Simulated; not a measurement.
# Angle-resolved view of the (100) face of fcc Al (6-atom slab), part 3 of 3

Aim: the bands that angle-resolved photoemission would see on the (100) face of fcc Al (6-atom slab), and the vacuum level.

From the literature, measured:
- Work function, clean Al(100): 4.41 eV (quoted literature experimental value). Quoted in “Microstructure, Corrosion and Mechanical Properties of TiC Particles/Al-5Mg Composite Fillers for Tungsten Arc Welding of 5083 Aluminum Alloy”, 2019, pmc:6766326.
- Band energy, surface-state band bottom at Gamma-bar, energy below Fermi level: 2.76 eV (angle-resolved UPS (He I); sputtered and annealed clean single-crystal surface; Band bottom from a parabolic fit to the photoemission dispersion; Table II credits the experimental values to ref. 10). Quoted in “Theoretical analysis of the electronic structure of the stable and metastable c(2x2) phases of Na on Al(001): Comparison with angle-resolved ultra-violet photoemission spectra”, 1998, arxiv:cond-mat/9808012.

DFT, PBEsol, plane-wave PAW, scalar-relativistic; PAW set soft_1.

So far, work function, upper face (eV): step 2 (relaxation) 4.32; step 3 (bands by layer) 4.33.

### Step 4. Z+1 stand-in on atom 1

System of this step: Al23Si. The cell holds 24 atoms: 1 Si and 23 Al. Cell: a = 5.727 Å, b = 8.099 Å, c = 26.124 Å, α = 90.0°, β = 90.0°, γ = 135.0°. It derives from Al. Regions: L1, 4 atoms (1 Si and 3 Al); L2, 4 atoms (4 Al); L3, 4 atoms (4 Al); mid, 4 atoms (4 Al); rest, 8 atoms (8 Al). Vacuum lies along c.

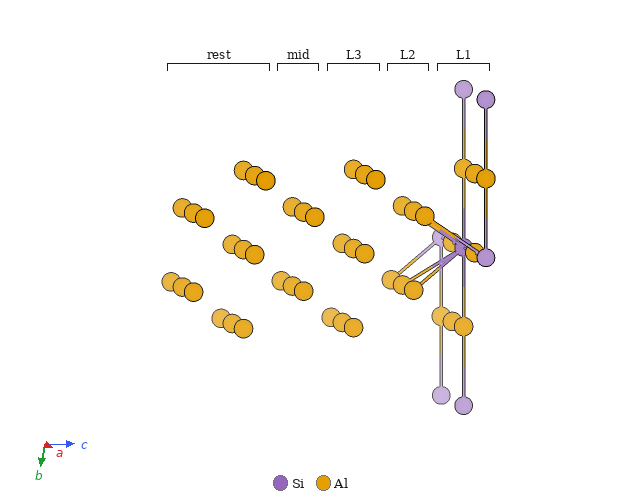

The cell of this step (silicon purple, aluminium orange). Some periodic images of atoms are drawn too.

An atom with a screened core hole acts much like the next element, so total energies with that element on different sites give core-level shifts. The cell is repeated 2×2×1 to part the stand-in from its images.

input.yaml

```yaml
crystal:
  lattice:
    - [5.7270133844, 0.0, 0.0]
    - [-5.7270133844, 5.7270133844, 0.0]
    - [0.0, 0.0, 26.124025]
  atoms:
    - { symbol: Si, position: [0.5, 0.5, 0.692516923] }
    - { symbol: Al, position: [0.5, 1.0, 0.692516923] }
    - { symbol: Al, position: [1.0, 0.5, 0.692516923] }
    - { symbol: Al, position: [1.0, 1.0, 0.692516923] }
    - { symbol: Al, position: [0.5, 0.25, 0.6149703904] }
    - { symbol: Al, position: [0.5, 0.75, 0.6149703904] }
    - { symbol: Al, position: [1.0, 0.25, 0.6149703904] }
    - { symbol: Al, position: [1.0, 0.75, 0.6149703904] }
    - { symbol: Al, position: [0.5, 0.5, 0.538753695] }
    - { symbol: Al, position: [0.5, 1.0, 0.538753695] }
    - { symbol: Al, position: [1.0, 0.5, 0.538753695] }
    - { symbol: Al, position: [1.0, 1.0, 0.538753695] }
    - { symbol: Al, position: [0.5, 0.25, 0.461246305] }
    - { symbol: Al, position: [0.5, 0.75, 0.461246305] }
    - { symbol: Al, position: [1.0, 0.25, 0.461246305] }
    - { symbol: Al, position: [1.0, 0.75, 0.461246305] }
    - { symbol: Al, position: [0.5, 0.5, 0.3850296096] }
    - { symbol: Al, position: [0.5, 1.0, 0.3850296096] }
    - { symbol: Al, position: [1.0, 0.5, 0.3850296096] }
    - { symbol: Al, position: [1.0, 1.0, 0.3850296096] }
    - { symbol: Al, position: [0.5, 0.25, 0.307483077] }
    - { symbol: Al, position: [0.5, 0.75, 0.307483077] }
    - { symbol: Al, position: [1.0, 0.25, 0.307483077] }
    - { symbol: Al, position: [1.0, 0.75, 0.307483077] }
kpoints:
  mp_grid: { grid: [10, 10, 1] }
scf:
  occupations: { method: fermi_dirac, width: 0.05 }
  n_extra_bands: 10
hamiltonian:
  xc: pbesol
  pseudopotentials: { kind: paw, paw: { folder: soft_1 }, xc_functional: pbe }
output:
  forces: true
  write_potential: true
  volumetric_format: []
efield:
  axis: 3
  dipole_correction: true
```

Launch:

```bash
$ dft run input.yaml --threads 8 --pin off --max-ram 22528MiB --backend cpu --events-out ev --progress --plain --runs-dir out
```

Numbers of over 12 decimals in the logs are rounded to 6 here.

What it wrote:

```text
[...]
Crystal: 24 atoms, lattice volume = 856.834 Å³
Basis set: ecut = 420 eV, 16867 PW (Γ), exchange–correlation on 80×120×360 points (8 copies of the dense FFT grid, shifted against one another)
Bands: 47, of which v1, the nominal top of the filled ones, is band 37 counted from 1 (36 counted from 0)
Symmetry: 8 space group operations
[...]
k-points: 21 of 100
[...]
SCF iter   1: F=—  HF=-12684.945496 eV  |F-HF|=—  |Δ(HF+E_count)|=         —  Δρ=1.88e-2  dr2=3.57e1  ethr=3.10e-3  p=0.000 e·Å  D=9.66e-9 V/Å  ΔV_dip=-0.00 eV  dr2_dipole=4.84e-2  V_vac-E_F(+/−)=6.70/6.70 eV  ⟨swp⟩=9.5  Hψ=6088  notcnv=0
efield: sawtooth ramp at fractional position 0.9500 (placed from the atoms, in the widest stretch of the axis that holds none; the zero of the levels goes with the place), width 0.1000; the density the first Hamiltonian is built on has a dipole p = 0.000 e·Å; the dipole correction subtracts the counter field D = 9.66e-9 V/Å, which shifts the + side's vacuum level by -0.00 eV against the − side's; the planar-averaged density in the ramp window peaks in size at 3.1e-8 e/Å³
[...]
SCF iter   2: F=—  HF=-12681.791108 eV  |F-HF|=—  |Δ(HF+E_count)|=    3.15e0  Δρ=8.09e-3  dr2=3.87e0  ethr=3.10e-3  p=-0.027 e·Å  D=-5.75e-3 V/Å  ΔV_dip=0.15 eV  dr2_dipole=7.62e-3  V_vac-E_F(+/−)=3.91/3.76 eV  ⟨swp⟩=4.1  Hψ=2729  notcnv=0  defer=6
[...]
SCF iter   8: F=-12681.441643 eV  HF=-12681.441643 eV  |F-HF|=7.30e-9  |Δ(HF+E_count)|=   2.84e-7  Δρ=1.27e-6  dr2=4.23e-8  ethr=1.37e-10  p=-0.009 e·Å  D=-1.94e-3 V/Å  ΔV_dip=0.05 eV  dr2_dipole=1.39e-9  V_vac-E_F(+/−)=4.37/4.32 eV  ⟨swp⟩=20.8  Hψ=10478  notcnv=0
SCF 1 converged in 8 iterations: F = -12681.441643 eV  dr2 = 4.23e-8
[...]
SCF converged after 8 iterations
Free energy (F): -12681.441643 eV
[...]
Internal energy: -12681.367584 eV  (E = F + TS)
E sigma→0 (E₀):  -12681.404614 eV
Entropy (-TS):   -0.074059 eV (-3.086 meV/atom)
Fermi energy:    1.366892 eV
Dipole field:    D = -0.001912 V/Å  (p = -0.009054 e·Å, saw-weighted, corrected)
Work function:   Φ+ = 4.3708 eV   Φ− = 4.3209 eV
Levels:          The Fermi level and band energies are counted from a zero that moves with the ramp; work functions are not
[...]
--- Forces (eV/Å), atoms counted from 1 ---
  atom   1  Si    -0.00000000    -0.00000000    -0.69427920
  atom   2  Al     0.00000000     0.00000000     0.00464765
  atom   3  Al     0.00000000    -0.00000000     0.03584024
  atom   4  Al     0.00000000     0.00000000     0.03584024
  atom   5  Al    -0.06865170     0.06865170     0.16150315
  atom   6  Al     0.06865170    -0.06865170     0.16150315
  atom   7  Al     0.06865170     0.06865170     0.16150315
  atom   8  Al    -0.06865170    -0.06865170     0.16150315
  atom   9  Al    -0.00000000    -0.00000000    -0.07447908
  atom  10  Al    -0.00000000    -0.00000000    -0.03649380
  atom  11  Al     0.00000000    -0.00000000     0.03632779
  atom  12  Al     0.00000000    -0.00000000     0.03632779
  atom  13  Al    -0.00238200     0.00238200     0.00837313
  atom  14  Al     0.00238200    -0.00238200     0.00837313
  atom  15  Al     0.00238200     0.00238200     0.00837313
  atom  16  Al    -0.00238200    -0.00238200     0.00837313
  atom  17  Al    -0.00000000     0.00000000    -0.03528167
  atom  18  Al    -0.00000000    -0.00000000    -0.03730966
  atom  19  Al    -0.00000000     0.00000000    -0.04141637
  atom  20  Al    -0.00000000     0.00000000    -0.04141637
  atom  21  Al    -0.01469855     0.01469855     0.03304475
  atom  22  Al     0.01469855    -0.01469855     0.03304475
  atom  23  Al     0.01469855     0.01469855     0.03304475
  atom  24  Al    -0.01469855    -0.01469855     0.03304475
  max |Σ_I F_I| component: 8.37e-6 eV/Å
--- Band table (eV; the first three rows and the last of 21) ---
  k-point 0: bands = [... 33 lower, 0.1931, 0.1931, 0.4220, 0.5679, 1.4779, 1.4779, 1.5350, 1.6536, ... 6 higher]
  k-point 1: bands = [... 33 lower, 0.3779, 0.5198, 0.8942, 1.0297, 1.0798, 1.1884, 1.2544, 1.7652, ... 6 higher]
  k-point 2: bands = [... 33 lower, 0.5368, 0.5974, 1.1967, 1.2716, 1.5941, 1.6731, 1.8325, 1.8888, ... 6 higher]
  k-point 20: bands = [... 33 lower, 1.3132, 1.3141, 1.3141, 1.9390, 2.0289, 2.0289, 2.0980, 2.1479, ... 6 higher]
```

Wall time 14 s (8 threads of Arm Neoverse V2, shared host); peak memory 2.3 GiB; 1.8 min of CPU time.

This step gave:

```yaml
free_energy: -12681.4416 eV
energy_at_zero_smearing: -12681.4046 eV
smearing_term_ts: 0.07406 eV
fermi_energy: 1.367 eV
symmetry_operations: 8
```

### Step 5. Z+1 stand-in on atom 5

System of this step: Al23Si. The cell holds 24 atoms: 23 Al and 1 Si. Cell: a = 5.727 Å, b = 8.099 Å, c = 26.124 Å, α = 90.0°, β = 90.0°, γ = 135.0°. It derives from Al. Regions: L1, 4 atoms (4 Al); L2, 4 atoms (1 Si and 3 Al); L3, 4 atoms (4 Al); mid, 4 atoms (4 Al); rest, 8 atoms (8 Al). Vacuum lies along c.

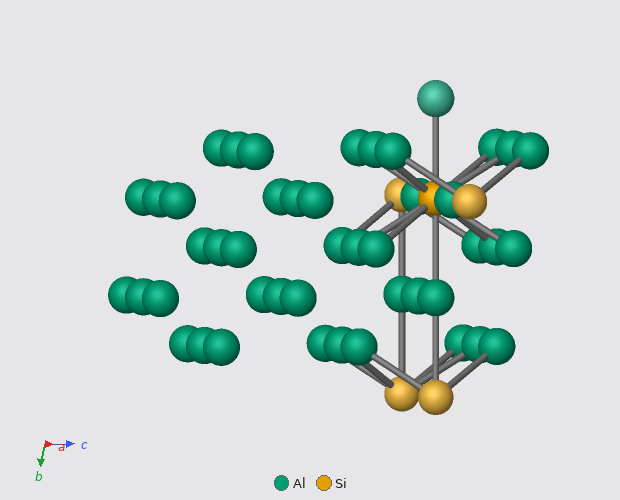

The cell of this step (aluminium teal, silicon orange). Some periodic images of atoms are drawn too.

The same swap on atom 5.

Edit input.yaml of step 4 so:

```diff
@@ -6,3 +6,3 @@
   atoms:
-    - { symbol: Si, position: [0.5, 0.5, 0.692516923] }
+    - { symbol: Al, position: [0.5, 0.5, 0.692516923] }
     - { symbol: Al, position: [0.5, 1.0, 0.692516923] }
@@ -10,3 +10,3 @@
     - { symbol: Al, position: [1.0, 1.0, 0.692516923] }
-    - { symbol: Al, position: [0.5, 0.25, 0.6149703904] }
+    - { symbol: Si, position: [0.5, 0.25, 0.6149703904] }
     - { symbol: Al, position: [0.5, 0.75, 0.6149703904] }
```

What it wrote:

```text
[...]
Crystal: 24 atoms, lattice volume = 856.834 Å³
Basis set: ecut = 420 eV, 16867 PW (Γ), exchange–correlation on 80×120×360 points (8 copies of the dense FFT grid, shifted against one another)
Bands: 47, of which v1, the nominal top of the filled ones, is band 37 counted from 1 (36 counted from 0)
Symmetry: 8 space group operations
[...]
k-point 0: bands = [... 33 lower, 0.2767, 0.2767, 0.3886, 0.5798, 1.4211, 1.6295, 1.6295, 1.7808, ... 6 higher]
  k-point 1: bands = [... 33 lower, 0.3822, 0.5982, 0.8367, 1.0196, 1.2349, 1.2725, 1.2941, 1.8714, ... 6 higher]
  k-point 2: bands = [... 33 lower, 0.6436, 0.6855, 1.0357, 1.2618, 1.5833, 1.8039, 1.8621, 1.8651, ... 6 higher]
  k-point 20: bands = [... 33 lower, 1.3263, 1.3299, 1.3318, 1.4505, 2.0692, 2.0692, 2.1175, 2.3104, ... 6 higher]
[key lines of the parts left out:]
SCF converged after 8 iterations
Free energy (F): -12681.339405 eV
Fermi energy:    1.393354 eV
Dipole field:    D = 0.000509 V/Å  (p = 0.002408 e·Å, saw-weighted, corrected)
Work function:   Φ+ = 4.2999 eV   Φ− = 4.3132 eV
```

Elapsed: 14 s, on 8 threads; peak memory 2.2 GiB.

Numbers from this step:

```
free energy             : -12681.3394 eV
energy at zero smearing : -12681.2941 eV
smearing term TS        : 0.09060 eV
Fermi energy            : 1.393 eV
```

### Step 6. Z+1 stand-in on atom 9

System of this step: Al23Si. The cell holds 24 atoms: 23 Al and 1 Si. Its edges and angles: a = 5.727 Å, b = 8.099 Å, c = 26.124 Å, α = 90.0°, β = 90.0°, γ = 135.0°. It derives from Al. Regions: L1, 4 atoms (4 Al); L2, 4 atoms (4 Al); L3, 4 atoms (1 Si and 3 Al); mid, 4 atoms (4 Al); rest, 8 atoms (8 Al). Vacuum lies along c.

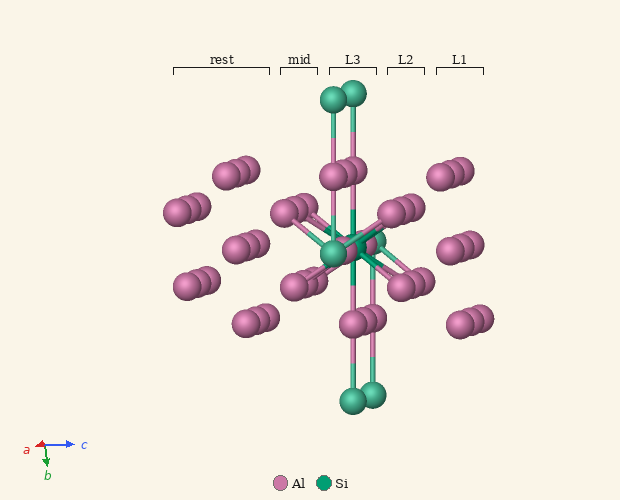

The cell of this step (aluminium pink, silicon teal). Some periodic images of atoms are drawn too.

The same swap on atom 9.

Edit input.yaml of step 5 so:

```diff
@@ -10,3 +10,3 @@
     - { symbol: Al, position: [1.0, 1.0, 0.692516923] }
-    - { symbol: Si, position: [0.5, 0.25, 0.6149703904] }
+    - { symbol: Al, position: [0.5, 0.25, 0.6149703904] }
     - { symbol: Al, position: [0.5, 0.75, 0.6149703904] }
@@ -14,3 +14,3 @@
     - { symbol: Al, position: [1.0, 0.75, 0.6149703904] }
-    - { symbol: Al, position: [0.5, 0.5, 0.538753695] }
+    - { symbol: Si, position: [0.5, 0.5, 0.538753695] }
     - { symbol: Al, position: [0.5, 1.0, 0.538753695] }
```

What it wrote:

```text
[...]
Crystal: 24 atoms, lattice volume = 856.834 Å³
Basis set: ecut = 420 eV, 16867 PW (Γ), exchange–correlation on 80×120×360 points (8 copies of the dense FFT grid, shifted against one another)
Bands: 47, of which v1, the nominal top of the filled ones, is band 37 counted from 1 (36 counted from 0)
Symmetry: 8 space group operations
[...]
k-point 0: bands = [... 33 lower, 0.2371, 0.2371, 0.5229, 0.5914, 1.5426, 1.5426, 1.5463, 1.7682, ... 6 higher]
  k-point 1: bands = [... 33 lower, 0.3773, 0.6166, 0.9588, 1.0458, 1.1557, 1.2290, 1.3050, 1.8694, ... 6 higher]
  k-point 2: bands = [... 33 lower, 0.5963, 0.6482, 0.9914, 1.2339, 1.6566, 1.8056, 1.8932, 1.9076, ... 6 higher]
  k-point 20: bands = [... 33 lower, 1.3302, 1.3337, 1.3368, 1.3419, 1.9938, 1.9938, 2.1108, 2.2871, ... 6 higher]
[key lines of the parts left out:]
SCF converged after 9 iterations
Free energy (F): -12681.322997 eV
Fermi energy:    1.379627 eV
Dipole field:    D = 0.000398 V/Å  (p = 0.001885 e·Å, saw-weighted, corrected)
Work function:   Φ+ = 4.3153 eV   Φ− = 4.3257 eV
```

Wall time 16 s (8 threads); peak memory 2.3 GiB; 2.1 min of CPU time.

Numbers from this step:

```yaml
free_energy: -12681.3230 eV
energy_at_zero_smearing: -12681.2757 eV
smearing_term_ts: 0.09450 eV
fermi_energy: 1.380 eV
```

### Step 7. Z+1 stand-in on atom 13

System of this step: Al23Si. The cell holds 24 atoms: 23 Al and 1 Si. Cell: a = 5.727 Å, b = 8.099 Å, c = 26.124 Å, α = 90.0°, β = 90.0°, γ = 135.0°. It derives from Al. Regions: L1, 4 atoms (4 Al); L2, 4 atoms (4 Al); L3, 4 atoms (4 Al); mid, 4 atoms (1 Si and 3 Al); rest, 8 atoms (8 Al). Vacuum lies along c.

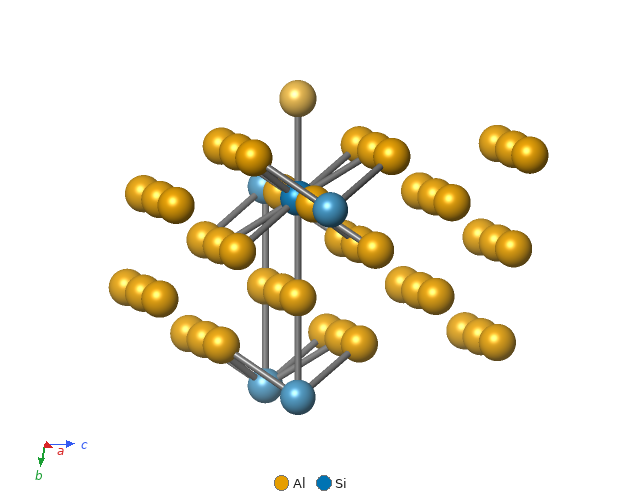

The cell of this step (aluminium orange, silicon blue). Some periodic images of atoms are drawn too.

The same swap on atom 13.

Edit input.yaml of step 6 so:

```diff
@@ -14,3 +14,3 @@
     - { symbol: Al, position: [1.0, 0.75, 0.6149703904] }
-    - { symbol: Si, position: [0.5, 0.5, 0.538753695] }
+    - { symbol: Al, position: [0.5, 0.5, 0.538753695] }
     - { symbol: Al, position: [0.5, 1.0, 0.538753695] }
@@ -18,3 +18,3 @@
     - { symbol: Al, position: [1.0, 1.0, 0.538753695] }
-    - { symbol: Al, position: [0.5, 0.25, 0.461246305] }
+    - { symbol: Si, position: [0.5, 0.25, 0.461246305] }
     - { symbol: Al, position: [0.5, 0.75, 0.461246305] }
```

What it wrote:

```text
[...]
Crystal: 24 atoms, lattice volume = 856.834 Å³
Basis set: ecut = 420 eV, 16867 PW (Γ), exchange–correlation on 80×120×360 points (8 copies of the dense FFT grid, shifted against one another)
Bands: 47, of which v1, the nominal top of the filled ones, is band 37 counted from 1 (36 counted from 0)
Symmetry: 8 space group operations
[...]
k-point 0: bands = [... 33 lower, 0.2371, 0.2371, 0.5229, 0.5914, 1.5427, 1.5427, 1.5463, 1.7682, ... 6 higher]
  k-point 1: bands = [... 33 lower, 0.3773, 0.6166, 0.9588, 1.0458, 1.1557, 1.2290, 1.3050, 1.8694, ... 6 higher]
  k-point 2: bands = [... 33 lower, 0.5963, 0.6482, 0.9914, 1.2339, 1.6566, 1.8056, 1.8932, 1.9076, ... 6 higher]
  k-point 20: bands = [... 33 lower, 1.3303, 1.3337, 1.3369, 1.3419, 1.9938, 1.9938, 2.1109, 2.2871, ... 6 higher]
[key lines of the parts left out:]
SCF converged after 9 iterations
Free energy (F): -12681.322997 eV
Fermi energy:    1.379636 eV
Dipole field:    D = -0.000395 V/Å  (p = -0.001870 e·Å, saw-weighted, corrected)
Work function:   Φ+ = 4.3257 eV   Φ− = 4.3154 eV
```

Wall time 17 s (8 threads); peak memory 2.3 GiB; 2.2 min of CPU time.

### Step 8. Shifts from the Z+1 runs

An atom with a screened core hole acts like the next element, so the difference of two such total energies is the shift between the two sites; positive is more bound. Shifts count from the last listed atom of each element.

```csv
atom,region,replaced by,shell meant,free energy (eV),shift (eV)
Al1,layer 1,Si,2p,-12681.442,-0.12
Al5,layer 2,Si,2p,-12681.339,-0.02
Al9,layer 3,Si,2p,-12681.323,+0.00
Al13,middle,Si,2p,-12681.323,+0.00
```

The stand-in's nearest image is 5.7 Å away. The method gives no absolute levels and the same shift for every shell of an atom. Sites with equal energies can be equivalent by symmetry.

### Step 9. Results

| Item | Value |
| --- | --- |
| work function | 4.33 eV |
| Al core shifts among the listed atoms, from the last listed one | -0.12 to +0.00 eV |

The Fermi level of the (100) face of fcc Al (6-atom slab) lies 4.33 eV below the vacuum. No level with weight over 0.3 between −3.0 and 1.9 eV at the labelled points has over 36 % of its weight in the top region and under 6 % in the middle, the test used here for a surface state; levels near these limits can still be surface states of a thicker slab. Core shifts by the Z+1 route: Al -0.12 to +0.00 eV. At 21.2 eV the valence spectrum has its highest listed peaks within 10.8 eV at 1.2 eV (Al 3p), 2.4 eV (Al 3s), 3.1 eV (Al 3s), 4.6 eV (Al 3s) and 5.5 eV (Al 3s). At 1486.7 eV the valence spectrum has its highest listed peaks within 12.4 eV at 1.2 eV (Al 3s), 2.4 eV (Al 3s), 3.1 eV (Al 3s), 4.7 eV (Al 3s) and 5.5 eV (Al 3s). The shell named is the one with most of the intensity, cross sections included, not always the one with most states there. In the main run, from 1486.7 eV towards hard X-rays the Al 3s share grows by 12 points, as its cross section falls more slowly with photon energy than those of the shells it gains on. Against experiment, the work function is 4.33 eV here and 4.41 eV measured (quoted in “Microstructure, Corrosion and Mechanical Properties of TiC Particles/Al-5Mg Composite Fillers for Tungsten Arc Welding of 5083 Aluminum Alloy”, 2019, pmc:6766326), 0.08 eV lower in the calculation. Small or evenly spaced maxima in the DOS and spectra can be ripples of the k-mesh or the slab's few quantum-well levels. The slab's own atoms span 10.1 Å, so bulk bands appear as a few quantum-well levels, and states of the two faces can mix.

[Logs are printed without paths, hosts, clocks, repeated set-up lines and the standing remarks that a program may print on its own settings, such as how far it seeks lower states.]

[Hosts, paths, dates, database ids (printed as entryN), source tags and the programs' standing remarks are cut or masked in the printed files.]

[Maps of the electrostatic potential energy from the program leave out the sawtooth potential of an applied field or a dipole correction, so their vacuum need not be flat; work functions include it.]
